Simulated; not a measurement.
## Field-gradient calculation, with input and output: La2S3 (part 1 of 2)

The run: field-gradient calculation of La2S3 (Pnma, 20 atoms in the cell). Method and program: DFT, r2SCAN, plane-wave PAW, default files, scalar-relativistic, no spin polarisation.

It belongs to a series of runs on one base structure; here: volume scaled by 1.01.

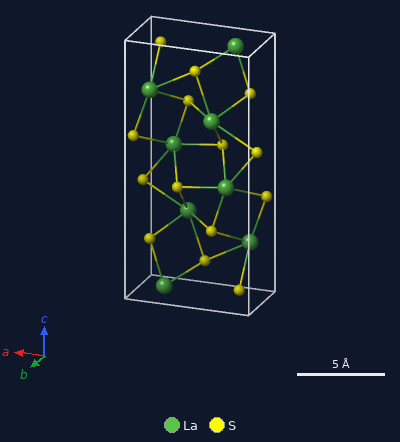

*The input geometry (ball-and-stick view of the cell of the calculation, seen at an oblique angle).*

## Input
```yaml
crystal:
  lattice:
    - [7.6854486919, 0.0, 0.0]
    - [0.0, 4.2340200365, 0.0]
    - [0.0, 0.0, 16.0029904225]
  atoms:
    - { symbol: La, position: [0.1476889947, 0.25, 0.2049067901] }
    - { symbol: La, position: [0.3523110053, 0.75, 0.7049067901] }
    - { symbol: La, position: [0.6476889947, 0.25, 0.2950932099] }
    - { symbol: La, position: [0.8523110053, 0.75, 0.7950932099] }
    - { symbol: La, position: [0.7639357419, 0.25, 0.5440996784] }
    - { symbol: La, position: [0.7360642581, 0.75, 0.0440996784] }
    - { symbol: La, position: [0.2639357419, 0.25, 0.9559003216] }
    - { symbol: La, position: [0.2360642581, 0.75, 0.4559003216] }
    - { symbol: S, position: [0.0138167973, 0.25, 0.3907708162] }
    - { symbol: S, position: [0.4861832027, 0.75, 0.8907708162] }
    - { symbol: S, position: [0.5138167973, 0.25, 0.1092291838] }
    - { symbol: S, position: [0.9861832027, 0.75, 0.6092291838] }
    - { symbol: S, position: [0.1463327411, 0.25, 0.7801557606] }
    - { symbol: S, position: [0.3536672589, 0.75, 0.2801557606] }
    - { symbol: S, position: [0.6463327411, 0.25, 0.7198442394] }
    - { symbol: S, position: [0.8536672589, 0.75, 0.2198442394] }
    - { symbol: S, position: [0.3708087941, 0.25, 0.5668137303] }
    - { symbol: S, position: [0.1291912059, 0.75, 0.0668137303] }
    - { symbol: S, position: [0.8708087941, 0.25, 0.9331862697] }
    - { symbol: S, position: [0.6291912059, 0.75, 0.4331862697] }
kpoints:
  mp_grid: { grid: [4, 7, 2] }
scf:
  occupations: { method: fermi_dirac, width: 0.02 }
hamiltonian:
  xc: r2scan
  pseudopotentials: { kind: paw }
output:
  forces: true
  stress: true
  populations: true
  efg:
    quadrupole_moments_barn: { La: 0.206, S: -0.0694 }
    contact_densities: true
```

Machine: 4 threads of AMD EPYC (Zen 5), 450 GiB of memory available, shared host.

Launch command:
```bash
dft run input.yaml --threads 4 --pin off --max-ram 8192MiB --backend cpu --events-out ev --progress --plain --runs-dir out
```

## The program's output
```
La: projections on atomic orbitals take those of the free atom [Kr 4d10] 4f0 5s2 5p6 5d1 6s2, of charge +0.00 (hamiltonian.pseudopotentials.projection_atoms); the dataset's partial waves leave at most 1.9e-5 of an orbital's norm unspanned inside its sphere
La: output.efg is read without spin–orbit coupling, which moves field gradients at and beside such atoms by some per cent and up to a factor of two; PAW files take it under magnetization.noncollinear and magnetization.spin_orbit
Engine: dft, x86_64-unknown-linux-gnu
Pseudopotentials: kind: paw
Pseudopotential: La, paw, valence charge 11, recommended cutoff 500 eV (meta_gga), La.paw
Pseudopotential: S, paw, valence charge 6, recommended cutoff 500 eV (meta_gga), S.paw
Functional definition: r2SCAN
  parameter k0 = 0.174
  parameter k1 = 0.065
  parameter a1 = 4.9479
  exchange = r2scan_x(k0 = k0, k1 = k1, a1 = a1)
  correlation = r2scan_c
Crystal: 20 atoms, lattice volume = 520.743 Å³
Basis set: ecut = 500 eV, 13177 PW (Γ), exchange–correlation on 240×128×480 points (64 copies of the dense FFT grid, shifted against one another)
Bands: 100, of which v1, the nominal top of the filled ones, is band 80 counted from 1 (79 counted from 0)
Symmetry: 8 space group operations
Space group: Pnma (ITA 62), of the structure as read, at distance tolerance 8.0e-5 Å
k-points: 24 of 56
Non-local potential: La, projectors of the file, l = 0: 3, l = 1: 2, l = 2: 2, l = 3: 3
Non-local potential: S, projectors of the file, l = 0: 2, l = 1: 2, l = 2: 2
PAW form: soft (Blöchl's): semilocal exchange-correlation on the pseudo side does not see the compensation charge
PAW frozen core: La, regenerated for the run's functional (the file was generated under x = pbe(κ = 0.804, μ = 0.2195149727645171), c = pbe(β = 0.06672455060314922))
PAW frozen core: S, regenerated for the run's functional (the file was generated under x = pbe(κ = 0.804, μ = 0.2195149727645171), c = pbe(β = 0.06672455060314922))
PAW one-centre angular grid: La, 974 points (default); XC on 160 Gauss nodes
PAW one-centre angular grid: S, 302 points (default); XC on 160 Gauss nodes
Initial density: superposition of atomic densities (neutral atoms: chi_scale 0, normalization atom), corrected by the library's trained network
Initial wavefunctions: pseudopotential atomic-orbital guess
Functional: x = r2scan, c = r2scan; τ floored in thin density (d = 2e-4 eV/Å³)
SCF iter   1: F=—  HF=-61037.184806 eV  |F-HF|=—  |Δ(HF+E_count)|=         —  Δρ=8.45e-3  dr2=5.93e-1  dr2_τ=8.97e-2  ethr=1.77e-3  ⟨swp⟩=8.3  Hψ=11790  notcnv=0  defer=61
preconditioner: auto → Resta (q_TF=auto, 2.241 Å⁻¹)  ε∞=3.9  [insulator: Δε(μ)=1.531 eV  Ē_g=11.500 eV  σ=0.020 eV  W_gap=1.00  n_scr=96 (ndim 8)  ℏωp=19.5 eV  f_vac=0.001  D(μ)=0.00/eV (n_scr^D=0)  ε∞_Penn≈3.9]
SCF iter   2: F=—  HF=-61037.434780 eV  |F-HF|=—  |Δ(HF+E_count)|=   2.50e-1  Δρ=3.82e-3  dr2=8.75e-2  dr2_τ=5.33e-3  ethr=3.70e-4  ⟨swp⟩=4.8  Hψ=4952  notcnv=0  defer=360
SCF iter   3: F=—  HF=-61037.426588 eV  |F-HF|=—  |Δ(HF+E_count)|=   8.19e-3  Δρ=1.11e-3  dr2=4.45e-3  dr2_τ=1.76e-4  ethr=5.47e-5  ⟨swp⟩=5.5  Hψ=4407  notcnv=0  defer=360
SCF iter   4: F=—  HF=-61037.428255 eV  |F-HF|=—  |Δ(HF+E_count)|=   1.67e-3  Δρ=2.46e-4  dr2=5.42e-4  dr2_τ=1.51e-5  ethr=2.78e-6  ⟨swp⟩=3.1  Hψ=4156  notcnv=0  defer=360
SCF iter   5: F=—  HF=-61037.428239 eV  |F-HF|=—  |Δ(HF+E_count)|=   1.61e-5  Δρ=8.02e-5  dr2=5.19e-5  dr2_τ=8.90e-7  ethr=3.39e-7  ⟨swp⟩=2.0  Hψ=2935  notcnv=0  defer=360
SCF iter   6: F=—  HF=-61037.428261 eV  |F-HF|=—  |Δ(HF+E_count)|=   2.17e-5  Δρ=2.42e-5  dr2=5.64e-6  dr2_τ=2.66e-7  ethr=3.24e-8  ⟨swp⟩=3.0  Hψ=4381  notcnv=0  defer=360
SCF iter   7: F=—  HF=-61037.428260 eV  |F-HF|=—  |Δ(HF+E_count)|=   7.21e-7  Δρ=7.12e-6  dr2=3.70e-7  dr2_τ=9.92e-9  ethr=3.53e-9  ⟨swp⟩=2.0  Hψ=2961  notcnv=0  defer=360
SCF iter   8: F=-61037.428260 eV  HF=-61037.428260 eV  |F-HF|=1.38e-9  |Δ(HF+E_count)|=   7.12e-8  Δρ=1.81e-6  dr2=2.23e-8  dr2_τ=9.38e-10  ethr=6.25e-11  ⟨swp⟩=20.5  Hψ=15958  notcnv=0
SCF 1 converged in 8 iterations: F = -61037.428260 eV  dr2 = 2.23e-8
  greatest PAW one-centre occupation: 0.967 electrons in one spin orbital (limit 2), on the La atom at site 7 (counted from 0), in its partial waves of l = 0
```

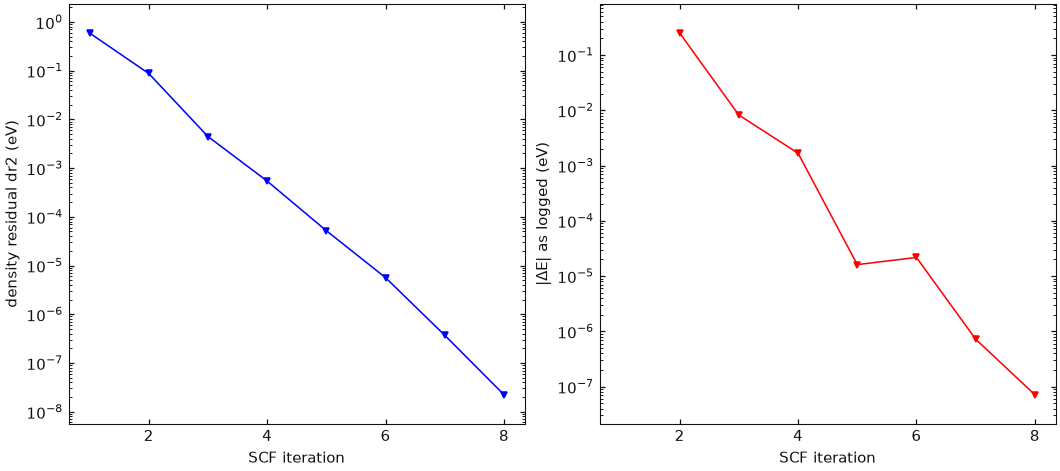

*Convergence of the self-consistent field: density residual dr2 and size of the energy change against the SCF iteration.*

The residual falls at every step.

```
SCF converged after 8 iterations
Free energy (F): -61037.428260 eV
Harris-Foulkes:  -61037.428260 eV  (|F-HF|=1.38e-9)
Internal energy: -61037.428260 eV  (E = F + TS)
E sigma→0 (E₀):  -61037.428260 eV
Fermi energy:    8.545016 eV
--- Per-component energies (eV) ---
  E_band       = -438.047309
  E_kinetic    = 2803.385900
  E_local      = -3930.136010  (includes V_loc(G=0)·N_el)
  E_nonlocal   = 1094.452008
  E_hartree    = 1234.586324
  E_xc         = -2164.077503
  E_vxc        = -2421.219770  (∫ρ·V_xc dr)
  E_paw        = -50819.519542  (= ΣΔE_a)
  E_vpaw       = -570.311475  (= ΣTr[D̂ρ^β])
  E_aug_tail   = 0.000013  (compensation charges beyond the density's cutoff)
  E_vtau       = 116.606784  (kinetic-family band-sum trace: ∫τ·v_τ [+ j·A + Jᵃ·Aᵃ] dr)
  E_ewald      = -9255.350347
  E_core_change = -0.769102  (= ΣΔE_core)
  E_smearing   = -0.000000  (= −TS)
  E_closure    = -0.000000  (closes the sum)
  Σ components = -61037.428260   (vs F -61037.428260, Δ=0.00e0)
--- Forces (eV/Å), atoms counted from 1 ---
  atom   1  La     0.02043007     0.00000000     0.00645669
  atom   2  La    -0.02043007     0.00000000     0.00645669
  atom   3  La     0.02043007     0.00000000    -0.00645669
  atom   4  La    -0.02043007     0.00000000    -0.00645669
  atom   5  La     0.00846084    -0.00000000     0.00454909
  atom   6  La    -0.00846084    -0.00000000     0.00454909
  atom   7  La     0.00846084    -0.00000000    -0.00454909
  atom   8  La    -0.00846084    -0.00000000    -0.00454909
  atom   9  S      0.02550785     0.00000000     0.01650888
  atom  10  S     -0.02550785     0.00000000     0.01650888
  atom  11  S      0.02550785     0.00000000    -0.01650888
  atom  12  S     -0.02550785     0.00000000    -0.01650888
  atom  13  S      0.01787710     0.00000000     0.00829271
  atom  14  S     -0.01787710     0.00000000     0.00829271
  atom  15  S      0.01787710     0.00000000    -0.00829271
  atom  16  S     -0.01787710     0.00000000    -0.00829271
  atom  17  S      0.00640017     0.00000000    -0.00237465
  atom  18  S     -0.00640017     0.00000000    -0.00237465
  atom  19  S      0.00640017     0.00000000     0.00237465
  atom  20  S     -0.00640017     0.00000000     0.00237465
  max |Σ_I F_I| component: 1.82e-17 eV/Å
--- Stress (GPa, compression-positive) ---
       -1.859008       0.000000       0.000000
        0.000000      -2.912328       0.000000
        0.000000       0.000000      -1.772344
  P = ⅓ Tr σ = -2.1812 GPa (-21.812 kbar)
```

Time and hardware: the run behind this (20 atoms in its input) took 29 s (wall time) on 4 threads of AMD EPYC 9R45 (Zen 5). The machine was shared, and the program was a development build.
